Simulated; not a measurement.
# CH₂Al (quartet): the correlation ladder, cc-pVDZ, part 2 of 2

Gaussian basis; cc-pVDZ, core rule «outside noble gas», up to 6 orbitals frozen. Earlier steps stand in the parts before.

### 8 CCSDT(Q) on UHF

The input, in.yaml:

```yaml
crystal:
  periodic: [false, false, false]
  atoms:
    - {symbol: Al, position_ang: [0.000000, -0.074388, 0.613390]}
    - {symbol: C, position_ang: [0.000000, 0.010117, -1.308029]}
    - {symbol: H, position_ang: [0.000000, 1.321704, 1.420502]}
    - {symbol: H, position_ang: [0.000000, 0.549036, -2.253748]}
basis:
  gaussian: {orbitals: cc-pVDZ}
magnetization: {spin_polarized: true, initial_magnetization: 3}
correlation: {method: ccsdt_q, electrons: outside_noble_gas}
```

On the command line:

```bash
$ dft run in.yaml --threads 1 --pin off --events-out ev --progress --plain --max-ram 4096MiB --backend cpu
```

Log, cut to the lines that bear on the results:

```text
Functional definition: HF
  name "HF"
  cite "Fock, Z. Phys. 61, 126 (1930) doi:10.1007/BF01340294"
  parent pbe
[...]
774 factors; integrals over basis functions are off by at most 2.2e-7 eV
[...]
mean field -7641.78445899 eV, -280.8303990803 hartree, gradient 3.5e-6 eV, S^2 3.772218; 1 other end points of the search recorded, 0 dependent functions left out
determinant -7641.78445899 eV, -280.8303990803 hartree, with singles and doubles -7646.16168571 eV, -280.9912591952 hartree
determinant -7639.06852399 eV, -280.7305903100 hartree, with singles and doubles -7643.58165701 eV, -280.8964448895 hartree
6 core orbitals not correlated: weight in the atoms' cores, before any rotation towards them, 1.000 or more for the frozen orbitals, at most 0.000 for the correlated occupied ones
reference -7641.78445899 eV, -280.8303990803 hartree; 6, 3 occupied and 30, 33 virtual orbitals, 774 factors
second order -3.53819872 eV of doubles, -0.00000000 eV of singles
cycle   1  -4.13126305 eV  change   -5.9e-1 eV  update   6.5e-2
[...]
cycle  17  -4.50090250 eV  change    4.8e-7 eV  update   4.0e-7
perturbative correction -0.00538216 eV, -0.0001977908 hartree
Total energy: -7646.29074365 eV, -280.9960019872 hartree
```

Run time: 9.5 s. Hardware: 1 thread of AMD EPYC 7R13, shared host; peak memory 0.27 GiB.

From the report: ⟨S²⟩ of the determinant 3.772 (pure quartet: 3.75); correlation -4.5063 eV; T1 0.019; largest double amplitude 0.04.

### 9 CCSDTQ on ROHF

in.yaml, as its differences from that of step 8:

```diff
@@ -9,3 +9,3 @@
   gaussian: {orbitals: cc-pVDZ}
-magnetization: {spin_polarized: true, initial_magnetization: 3}
-correlation: {method: ccsdt_q, electrons: outside_noble_gas}
+magnetization: {spin_polarized: false, initial_magnetization: 3}
+correlation: {method: ccsdtq, electrons: outside_noble_gas}
```

On the command line:

```bash
$ dft run in.yaml --threads 2 --pin off --events-out ev --progress --plain --max-ram 24576MiB --backend cuda --devices 0, --max-vram 18GiB
```

Log, cut to the lines that bear on the results:

```text
Functional definition: HF
  name "HF"
  cite "Fock, Z. Phys. 61, 126 (1930) doi:10.1007/BF01340294"
  parent pbe
[...]
774 factors; integrals over basis functions are off by at most 2.2e-7 eV
[...]
mean field -7641.58733729 eV, -280.8231549914 hartree, gradient 1.6e-6 eV, S^2 3.750000; 1 other end points of the search recorded, 0 dependent functions left out
determinant -7641.58733729 eV, -280.8231549914 hartree, with singles and doubles -7646.15665655 eV, -280.9910743769 hartree
determinant -7638.63164737 eV, -280.7145353904 hartree, with singles and doubles -7643.58024304 eV, -280.8963929269 hartree
6 core orbitals not correlated: weight in the atoms' cores, before any rotation towards them, 1.000 or more for the frozen orbitals, at most 0.000 for the correlated occupied ones
reference -7641.58733729 eV, -280.8231549914 hartree; 6, 3 occupied and 30, 33 virtual orbitals, 774 factors
second order -3.62647062 eV of doubles, -0.10877126 eV of singles
cycle   1  -4.33611447 eV  change   -6.0e-1 eV  update   6.4e-2
[...]
cycle  19  -4.70280891 eV  change   -6.4e-8 eV  update   6.3e-7
Total energy: -7646.29014620 eV, -280.9959800311 hartree
```

Run time: 1.8 min. Hardware: 1 × H100 (card shared with other runs) with 2 threads of AMD EPYC 7R13, shared host; peak host memory 0.85 GiB.

From the report: correlation -4.7028 eV; T1 0.025; largest double amplitude 0.04.

### 10 CASSCF and MRCISD+Q, 9 electrons in 10 orbitals

in.yaml, as its differences from that of step 9:

```diff
@@ -10,2 +10,2 @@
 magnetization: {spin_polarized: false, initial_magnetization: 3}
-correlation: {method: ccsdtq, electrons: outside_noble_gas}
+correlation: {method: fic_mrcisd_q, electrons: outside_noble_gas, active_space: {window: {electrons: 9, orbitals: 10}, shells: [{species: Al, l: s, shell: 3}, {species: Al, l: p, shell: 3}, {species: C, l: s, shell: 2}, {species: C, l: p, shell: 2}, {species: H, l: s, shell: 1}]}}
```

Same command.

Log, cut to the lines that bear on the results:

```text
Functional definition: HF
  name "HF"
  cite "Fock, Z. Phys. 61, 126 (1930) doi:10.1007/BF01340294"
  parent pbe
[...]
774 factors; integrals over basis functions are off by at most 2.2e-7 eV
[...]
mean field -7641.58733729 eV, -280.8231549914 hartree, gradient 1.6e-6 eV, S^2 3.750000; 0 other end points of the search recorded, 0 dependent functions left out
reference -7641.58733729 eV, -280.8231549914 hartree; 12, 9 occupied and 30, 33 virtual orbitals, 774 factors
state -7643.35038730 eV, -280.8879458844 hartree
contracted CI cycle   1: correlation 0.00000000 eV, 0.0000000000 hartree, residual 1.34e1 eV
contracted CI cycle   2: correlation -2.65713587 eV, -0.0976479421 hartree, residual 2.66e0 eV
contracted CI cycle   3: correlation -2.76867140 eV, -0.1017467973 hartree, residual 6.15e-1 eV
contracted CI cycle   4: correlation -2.77501224 eV, -0.1019798188 hartree, residual 1.66e-1 eV
contracted CI cycle   5: correlation -2.77546760 eV, -0.1019965528 hartree, residual 4.50e-2 eV
contracted CI cycle   6: correlation -2.77550376 eV, -0.1019978819 hartree, residual 1.44e-2 eV
contracted CI cycle   7: correlation -2.77550756 eV, -0.1019980217 hartree, residual 4.52e-3 eV
contracted CI cycle   8: correlation -2.77550792 eV, -0.1019980349 hartree, residual 1.37e-3 eV
state -7643.35038730 eV, -280.8879458844 hartree; corrected -7646.27197696 eV, -280.9953123238 hartree
Total energy: -7646.27197696 eV, -280.9953123238 hartree
Checks for a lower state left out: starts, orbital_swaps
```

Run time: 14 s. Hardware: 1 × H100 (card shared with other runs) with 2 threads of AMD EPYC 7R13, shared host; peak host memory 0.86 GiB.

From the report: 12,656 determinants; active occupations 1.98, 1.98, 1.97, 1.00, 1.00, 0.99, 0.03, 0.02, 0.02, 0.01.

### 11 CASSCF and NEVPT2, 9 electrons in 10 orbitals

The input, in.yaml:

```yaml
crystal:
  periodic: [false, false, false]
  atoms:
    - {symbol: Al, position_ang: [0.000000, -0.074388, 0.613390]}
    - {symbol: C, position_ang: [0.000000, 0.010117, -1.308029]}
    - {symbol: H, position_ang: [0.000000, 1.321704, 1.420502]}
    - {symbol: H, position_ang: [0.000000, 0.549036, -2.253748]}
basis:
  gaussian: {orbitals: cc-pVDZ}
magnetization: {spin_polarized: false, initial_magnetization: 3}
correlation: {method: sc_nevpt2, electrons: outside_noble_gas, active_space: {window: {electrons: 9, orbitals: 10}, shells: [{species: Al, l: s, shell: 3}, {species: Al, l: p, shell: 3}, {species: C, l: s, shell: 2}, {species: C, l: p, shell: 2}, {species: H, l: s, shell: 1}]}}
```

On the command line:

```bash
$ dft run in.yaml --threads 1 --pin off --events-out ev --progress --plain --max-ram 4096MiB --backend cpu
```

Log:

```text
Functional definition: HF
  name "HF"
  cite "Fock, Z. Phys. 61, 126 (1930) doi:10.1007/BF01340294"
  parent pbe
  exchange = exact_x
  correlation = 0
774 factors; integrals over basis functions are off by at most 2.2e-7 eV
mean field evaluation 1: about -7640.4619 eV, gradient 1.0e1 eV
mean field evaluation 2: about -7640.4639 eV, gradient 1.0e1 eV
mean field evaluation 4: about -7641.5656 eV, gradient 1.4e0 eV
mean field evaluation 8: about -7641.5873 eV, gradient 1.7e-3 eV
mean field -7641.58733729 eV, -280.8231549914 hartree, gradient 1.6e-6 eV, S^2 3.750000; 0 other end points of the search recorded, 0 dependent functions left out
reference -7641.58733729 eV, -280.8231549914 hartree; 12, 9 occupied and 30, 33 virtual orbitals, 774 factors
state -7643.35038730 eV, -280.8879458844 hartree
state -7643.35038730 eV, -280.8879458844 hartree; corrected -7645.51304822 eV, -280.9674222073 hartree
Total energy: -7645.51304822 eV, -280.9674222073 hartree
Checks for a lower state left out: starts, orbital_swaps
```

It took 2.8 s on 1 thread of AMD EPYC 7R13, shared host.

From the report: 12,656 determinants; active occupations 1.98, 1.98, 1.97, 1.00, 1.00, 0.99, 0.03, 0.02, 0.02, 0.01.

### 12 Natural occupations

Natural occupations of the CASSCF valence state about the gap (report; correlated orbitals 1 to 10): 1.981, 1.976, 1.971, 1.001, 0.999, 0.992, 0.026, 0.024, 0.018, 0.013. The count of effectively unpaired electrons, Σ n²(2 − n)², is 3.01; a single determinant of this spin has 3.

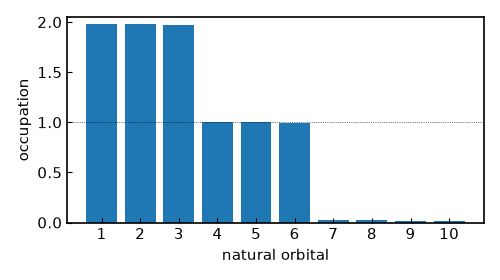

Natural occupations of the CASSCF valence state.

### 13 The ladder

The yardstick is RCCSDTQ, where the cluster series has nearly closed. Rows without a time come out of other runs: HF, MP2 and CCSD of CCSD(T), CCSDT of CCSDT(Q), CASSCF and MRCISD of the multireference runs. The times of RCCSD(T), UCCSD(T) include forces.

Differences are taken before rounding.

```tsv
method	energy from the lowest RHF (kcal/mol)	from RCCSDTQ (kcal/mol)	time
RHF	0.00	+108.45	
UHF	-4.55	+103.91	
RMP2	-86.14	+22.31	
UMP2	-86.14	+22.31	
CISD	-100.09	+8.36	2.4 s
RCCSD	-105.38	+3.07	
UCCSD	-105.49	+2.96	
RCCSD(T)	-107.73	+0.72	2 s
UCCSD(T)	-107.75	+0.70	1.9 s
BCCD(T)	-107.73	+0.72	1.3 s
RCCSDT	-108.31	+0.14	
UCCSDT	-108.34	+0.11	
RCCSDT(Q)	-108.43	+0.02	12 s
UCCSDT(Q)	-108.46	-0.01	9.5 s
RCCSDTQ	-108.45	0	1.8 min (GPU)
CASSCF valence	-40.66	+67.79	
NEVPT2 valence	-90.53	+17.92	2.8 s
MRCISD valence	-104.66	+3.79	
MRCISD+Q valence	-108.03	+0.42	14 s (GPU)
```

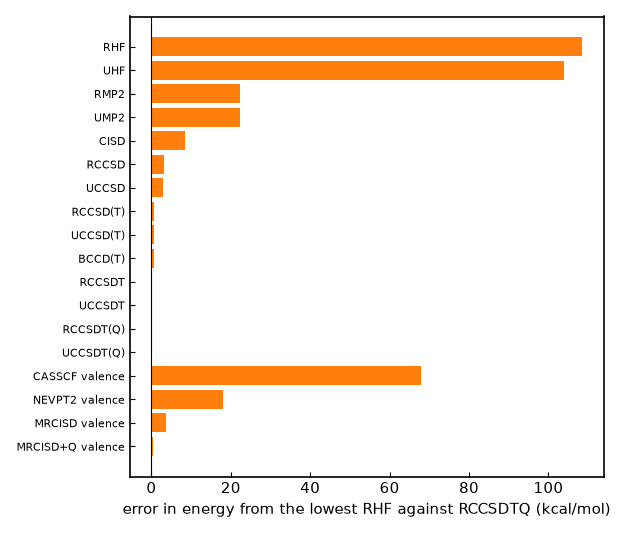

How far each level lands from RCCSDTQ.

Some runs used a GPU and others CPU threads alone; cost is compared among the CPU runs only.

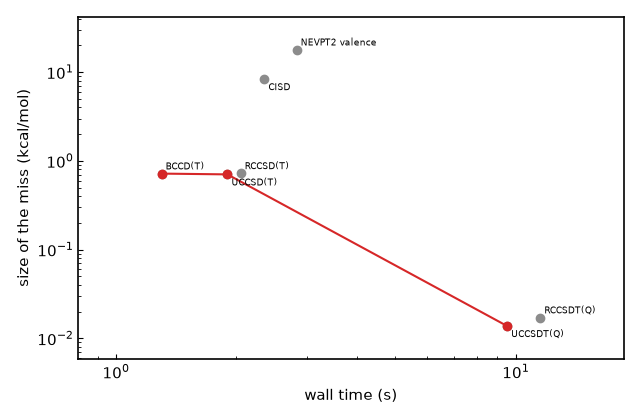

Accuracy for the time spent; red marks the levels that beat every quicker one drawn. Times are from a shared host.

With the free atoms at the same levels and basis (separate runs), the atomisation energy is 8.575 eV at RCCSDTQ, 8.563 eV at RCCSD(T), 8.562 eV at UCCSD(T), 7.403 eV at RHF.

### 14 Results

This closing draws on all 2 parts.

```
                         quantity                                                                                value
     RCCSDTQ below the RHF energy                                                                           -4.7029 eV
                RMP2 from RCCSDTQ                                                                      +22.31 kcal/mol
                UMP2 from RCCSDTQ                                                                      +22.31 kcal/mol
               RCCSD from RCCSDTQ                                                                       +3.07 kcal/mol
            RCCSD(T) from RCCSDTQ                                                                       +0.72 kcal/mol
            UCCSD(T) from RCCSDTQ                                                                       +0.70 kcal/mol
           RCCSDT(Q) from RCCSDTQ                                                                       +0.02 kcal/mol
           UCCSDT(Q) from RCCSDTQ                                                                       -0.01 kcal/mol
      NEVPT2 valence from RCCSDTQ                                                                      +17.92 kcal/mol
    MRCISD+Q valence from RCCSDTQ                                                                       +0.42 kcal/mol
levels within 1 kcal/mol (43 meV)  RCCSD(T), UCCSD(T), BCCD(T), RCCSDT, UCCSDT, RCCSDT(Q), UCCSDT(Q), MRCISD+Q valence
                    T1 diagnostic                                                                                0.024
   effectively unpaired electrons                                                                                 3.01
```

What this shows: RCCSD(T) lands +0.72 kcal/mol from the yardstick (0.7 % of the correlation energy). One determinant dominates. Of the multireference levels listed MRCISD+Q valence comes nearest in total energy (+0.42 kcal/mol), which doesn't show that its space is the better one. These misses are within one basis, not against nature; the frozen cores of restricted and unrestricted runs differ, which can shift their rows.

For cost: UCCSDT(Q) gets within 0.01 kcal/mol in 9.5 s; the quickest level in the cost chart, BCCD(T), takes 1.3 s and misses by 0.72 kcal/mol.
